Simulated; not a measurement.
**ClF2GeH3Si: one molecule under many settings**

Aim: run ClF2GeH3Si under a spread of inputs, and see what each costs and gives.

Computed with an electronic-structure code, Gaussian basis. Level: the settings change from run to run.

**1. The molecule**

The structure was relaxed beforehand with PBE0-D4 in a triple-zeta def2 set.

SMILES `F[Si](F)(Cl)[GeH3]`, 8 atoms, charge 0, spin multiplicity 1.

Atoms are counted from 1 here; the program's logs count them from 0.

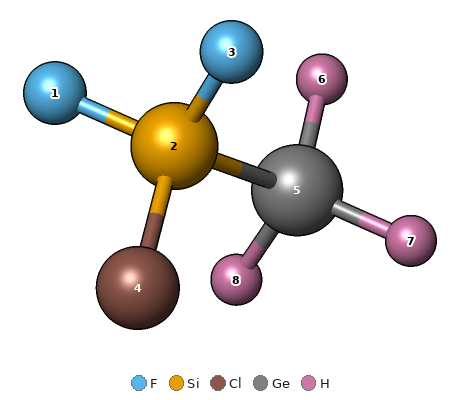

The structure; fluorine blue, silicon amber, chlorine brown, germanium grey, hydrogen pink; atoms are numbered from 1 in the order of the file.

Coordinates:

```
F    -0.0266   -1.8514    1.3191
Si    0.5145   -1.0170    0.0854
F     2.0828   -0.8958    0.2785
Cl    0.1830   -2.1140   -1.5939
Ge   -0.5031    1.1184   -0.0165
H    -0.2022    1.8920    1.2730
H     0.0604    1.8752   -1.2248
H    -2.0167    0.9355   -0.1766
```

**2. RPA/cc-pVDZ**

Options: unrestricted orbitals, density fitting with cc-pVTZ-jkfit, a point charge of -1.00 e beside it, correlated electrons set to outside_noble_gas.

in.yaml

```yaml
crystal:
  periodic: [false, false, false]
  atoms:
    - {symbol: F, position_ang: [-0.026593, -1.851410, 1.319135]}
    - {symbol: Si, position_ang: [0.514550, -1.016965, 0.085393]}
    - {symbol: F, position_ang: [2.082760, -0.895820, 0.278470]}
    - {symbol: Cl, position_ang: [0.183046, -2.113962, -1.593860]}
    - {symbol: Ge, position_ang: [-0.503058, 1.118370, -0.016548]}
    - {symbol: H, position_ang: [-0.202206, 1.891981, 1.273037]}
    - {symbol: H, position_ang: [0.060361, 1.875164, -1.224776]}
    - {symbol: H, position_ang: [-2.016661, 0.935540, -0.176550]}
basis:
  gaussian: {orbitals: cc-pVDZ, fitting: {mean_field: cc-pVTZ-jkfit}, point_charges: [{charge: -1.00, position_ang: [5.221, 0.170, -0.962]}]}
magnetization: {spin_polarized: true, initial_magnetization: 0}
hamiltonian: {xc: {name: PBE}}
correlation: {method: rpa, electrons: outside_noble_gas}
```

Command:

```
> dft run in.yaml --threads 4 --pin off --events-out ev --progress --plain --max-ram 10444MiB
```

Output:

```text
Functional definition: PBE
  name "PBE"
  cite "Perdew, Burke & Ernzerhof, Phys. Rev. Lett. 77, 3865 (1996) doi:10.1103/PhysRevLett.77.3865"
  parent pbe
  parameter kappa = 0.804
  parameter beta = 0.06672455060314922
  exchange = pbe_x(kappa = kappa, mu = beta*pi^2/3)
  correlation = pbe_c(beta = beta)
697 factors; integrals over basis functions are off by at most 1.6e-1 eV
mean field evaluation 1: about -82378.8250 eV, gradient 2.9e1 eV
mean field evaluation 2: about -82378.8252 eV, gradient 2.9e1 eV
mean field evaluation 4: about -82381.5345 eV, gradient 5.0e0 eV
mean field evaluation 8: about -82381.6673 eV, gradient 7.4e-2 eV
mean field evaluation 16: about -82381.6673 eV, gradient 4.4e-6 eV
mean field -82381.66731033 eV, -3027.4704333550 hartree, gradient 1.2e-6 eV, S^2 0.000000; 0 other end points of the search recorded, 0 dependent functions left out
26 core orbitals not correlated: weight in the atoms' cores, before any rotation towards them, 0.995 or more for the frozen orbitals, at most 0.005 for the correlated occupied ones
reference -82300.94405438 eV, -3024.5039084149 hartree; 16, 16 occupied and 64, 64 virtual orbitals, 697 factors
Total energy: -82330.75404497 eV, -3025.5994053632 hartree
```

It took 2.1 s on 4 threads of Arm Neoverse V1, shared host.

⟨S²⟩ 0.000.

**3. rPW86-PBE/6-31G**

This run has unrestricted orbitals, D3(BJ) with three-body dispersion.

Edit in.yaml of step 2 so:

```diff
@@ -12,5 +12,5 @@
 basis:
-  gaussian: {orbitals: cc-pVDZ, fitting: {mean_field: cc-pVTZ-jkfit}, point_charges: [{charge: -1.00, position_ang: [5.221, 0.170, -0.962]}]}
+  gaussian: {orbitals: 6-31G}
 magnetization: {spin_polarized: true, initial_magnetization: 0}
-hamiltonian: {xc: {name: PBE}}
-correlation: {method: rpa, electrons: outside_noble_gas}
+hamiltonian: {xc: {name: rPW86-PBE}, dispersion: d3bjatm}
+output: {forces: true}
```

The command is unchanged.

Output:

```text
Functional definition: rPW86-PBE
  name "rPW86-PBE"
  cite "Murray, Lee & Langreth, J. Chem. Theory Comput. 5, 2754 (2009) doi:10.1021/ct900365q"
  cite "Perdew, Burke & Ernzerhof, Phys. Rev. Lett. 77, 3865 (1996) doi:10.1103/PhysRevLett.77.3865"
  parent pbe
  exchange = rpw86_x
  correlation = pbe_c
1046 factors; their error is unknown
mean field evaluation 1: about -82436.0875 eV, gradient 3.5e1 eV
mean field evaluation 2: about -82423.9676 eV, gradient 7.2e1 eV
mean field evaluation 4: about -82440.0837 eV, gradient 2.5e0 eV
mean field evaluation 8: about -82440.1186 eV, gradient 3.8e-2 eV
mean field evaluation 16: about -82440.0519 eV, gradient 7.5e-6 eV
mean field -82440.05186628 eV, -3029.6160262118 hartree, gradient 7.5e-6 eV, S^2 0.000000; 0 other end points of the search recorded, 0 dependent functions left out
the calculation of the forces begins
reference -82440.05198442 eV, -3029.6160305533 hartree; 42, 42 occupied and 37, 37 virtual orbitals, 1046 factors
Total energy: -82440.24674728 eV, -3029.6231879563 hartree
Atom 0 at    -0.026593    -1.851410     1.319135 Å, force    -1.504729    -2.368464     3.504657 eV/Å
Atom 1 at     0.514550    -1.016965     0.085393 Å, force    -2.314624     3.288182    -1.671736 eV/Å
Atom 2 at     2.082760    -0.895820     0.278470 Å, force     4.441625     0.325221     0.570594 eV/Å
Atom 3 at     0.183046    -2.113962    -1.593860 Å, force    -0.465870    -1.587507    -2.401158 eV/Å
Atom 4 at    -0.503058     1.118370    -0.016548 Å, force    -0.113516     0.256307     0.005462 eV/Å
Atom 5 at    -0.202206     1.891981     1.273037 Å, force     0.050381     0.070361     0.163764 eV/Å
Atom 6 at     0.060361     1.875164    -1.224776 Å, force     0.089436     0.069515    -0.154129 eV/Å
Atom 7 at    -2.016661     0.935540    -0.176550 Å, force    -0.182704    -0.053615    -0.017454 eV/Å
Dipole moment:    -0.252606     0.534775    -0.020945 e Å
```

Run time: 4 s. Hardware: 4 threads of Arm Neoverse V1, shared host.

Largest force 4.490 eV/Å, dipole 2.84 D, ⟨S²⟩ 0.000.

**4. revPBE0/def2-TZVPP**

Options: D3(BJ) dispersion.

Edit in.yaml of step 3 so:

```diff
@@ -12,5 +12,3 @@
 basis:
-  gaussian: {orbitals: 6-31G}
-magnetization: {spin_polarized: true, initial_magnetization: 0}
-hamiltonian: {xc: {name: rPW86-PBE}, dispersion: d3bjatm}
-output: {forces: true}
+  gaussian: {orbitals: def2-TZVPP}
+hamiltonian: {xc: {name: revPBE0}, dispersion: d3bj}
```

The command is unchanged.

Output:

```text
Functional definition: revPBE0
  name "revPBE0"
  cite "Zhang & Yang, Phys. Rev. Lett. 80, 890 (1998) doi:10.1103/PhysRevLett.80.890"
  cite "Adamo & Barone, J. Chem. Phys. 110, 6158 (1999) doi:10.1063/1.478522"
  cite "Perdew, Burke & Ernzerhof, Phys. Rev. Lett. 77, 3865 (1996) doi:10.1103/PhysRevLett.77.3865"
  parameter a = 0.25
  parameter kappa = 1.245
  parameter beta = 0.06672455060314922
  exchange = (1 - a)*pbe_x(kappa = kappa, mu = beta*pi^2/3) + a*exact_x
  correlation = pbe_c(beta = beta)
1506 factors; their error is unknown
mean field evaluation 1: about -82396.2396 eV, gradient 4.6e1 eV
mean field evaluation 2: about -82392.8566 eV, gradient 6.8e1 eV
mean field evaluation 4: about -82398.8967 eV, gradient 1.3e0 eV
mean field evaluation 8: about -82399.2390 eV, gradient 3.1e-2 eV
mean field -82399.23898267 eV, -3028.1161804029 hartree, gradient 1.7e-5 eV, S^2 0.000000; 0 other end points of the search recorded, 0 dependent functions left out
reference -82399.23902121 eV, -3028.1161818192 hartree; 42, 42 occupied and 194, 194 virtual orbitals, 1506 factors
Total energy: -82399.64152431 eV, -3028.1309735354 hartree
```

It took 3.3 s on 4 threads of Arm Neoverse V1, shared host; peak memory 0.62 GiB.

**5. MP2/aug-cc-pVTZ**

Edit in.yaml of step 4 so:

```diff
@@ -12,3 +12,4 @@
 basis:
-  gaussian: {orbitals: def2-TZVPP}
-hamiltonian: {xc: {name: revPBE0}, dispersion: d3bj}
+  gaussian: {orbitals: aug-cc-pVTZ}
+hamiltonian: {xc: {name: HF}}
+correlation: {method: mp2}
```

The command is unchanged.

Output:

```text
Functional definition: HF
  name "HF"
  cite "Fock, Z. Phys. 61, 126 (1930) doi:10.1007/BF01340294"
  parent pbe
  exchange = exact_x
  correlation = 0
1885 factors; integrals over basis functions are off by at most 1.2e-3 eV
mean field evaluation 1: about -82305.2042 eV, gradient 3.8e1 eV
mean field evaluation 2: about -82305.4010 eV, gradient 3.8e1 eV
mean field evaluation 4: about -82308.2563 eV, gradient 2.7e0 eV
mean field evaluation 8: about -82308.3062 eV, gradient 1.9e-1 eV
mean field -82308.30632405 eV, -3024.7744668352 hartree, gradient 9.5e-6 eV, S^2 0.000000; 0 other end points of the search recorded, 0 dependent functions left out
21 core orbitals not correlated: weight in the atoms' cores, before any rotation towards them, 1.000 or more for the frozen orbitals, at most 0.000 for the correlated occupied ones
reference -82308.30632405 eV, -3024.7744668352 hartree; 21, 21 occupied and 278, 278 virtual orbitals, 1885 factors
second order -28.15532064 eV of doubles, -0.00000000 eV of singles
Total energy: -82336.46164469 eV, -3025.8091557842 hartree
```

Run time: 10 s. Hardware: 4 threads of Arm Neoverse V1, shared host; peak memory 1.3 GiB.

**6. PBE/cc-pVDZ**

This run has high accuracy.

Edit in.yaml of step 5 so:

```diff
@@ -12,4 +12,5 @@
 basis:
-  gaussian: {orbitals: aug-cc-pVTZ}
-hamiltonian: {xc: {name: HF}}
-correlation: {method: mp2}
+  gaussian: {orbitals: cc-pVDZ}
+hamiltonian: {xc: {name: PBE}}
+accuracy: high
+output: {forces: true}
```

Same command.

Output:

```text
Functional definition: PBE
  name "PBE"
  cite "Perdew, Burke & Ernzerhof, Phys. Rev. Lett. 77, 3865 (1996) doi:10.1103/PhysRevLett.77.3865"
  parent pbe
  parameter kappa = 0.804
  parameter beta = 0.06672455060314922
  exchange = pbe_x(kappa = kappa, mu = beta*pi^2/3)
  correlation = pbe_c(beta = beta)
2369 factors; integrals over basis functions are off by at most 4.5e-9 eV
mean field evaluation 1: about -82378.7788 eV, gradient 4.2e1 eV
mean field evaluation 2: about -82370.8379 eV, gradient 8.5e1 eV
mean field evaluation 4: about -82381.6836 eV, gradient 2.2e0 eV
mean field evaluation 8: about -82381.6923 eV, gradient 2.0e-1 eV
mean field evaluation 16: about -82381.6924 eV, gradient 3.6e-5 eV
mean field -82381.69244505 eV, -3027.4713570388 hartree, gradient 4.2e-8 eV, S^2 0.000000; 0 other end points of the search recorded, 0 dependent functions left out
the calculation of the forces begins
reference -82381.69244871 eV, -3027.4713571735 hartree; 42, 42 occupied and 64, 64 virtual orbitals, 2369 factors
Total energy: -82381.69244871 eV, -3027.4713571735 hartree
Atom 0 at    -0.026593    -1.851410     1.319135 Å, force    -0.878086    -1.306252     1.937514 eV/Å
Atom 1 at     0.514550    -1.016965     0.085393 Å, force    -1.360731     1.472941    -1.405049 eV/Å
Atom 2 at     2.082760    -0.895820     0.278470 Å, force     2.471277     0.210900     0.284709 eV/Å
Atom 3 at     0.183046    -2.113962    -1.593860 Å, force    -0.160883    -0.528061    -0.810286 eV/Å
Atom 4 at    -0.503058     1.118370    -0.016548 Å, force     0.056000    -0.125250    -0.001188 eV/Å
Atom 5 at    -0.202206     1.891981     1.273037 Å, force     0.044575     0.144444     0.218584 eV/Å
Atom 6 at     0.060361     1.875164    -1.224776 Å, force     0.089343     0.145094    -0.200393 eV/Å
Atom 7 at    -2.016661     0.935540    -0.176550 Å, force    -0.261495    -0.013815    -0.023891 eV/Å
Dipole moment:    -0.163772     0.320272    -0.037916 e Å
```

It took 5 s on 4 threads of Arm Neoverse V1, shared host.

Largest force 2.497 eV/Å, dipole 1.74 D.

(Part 1 of 2 ends here.)
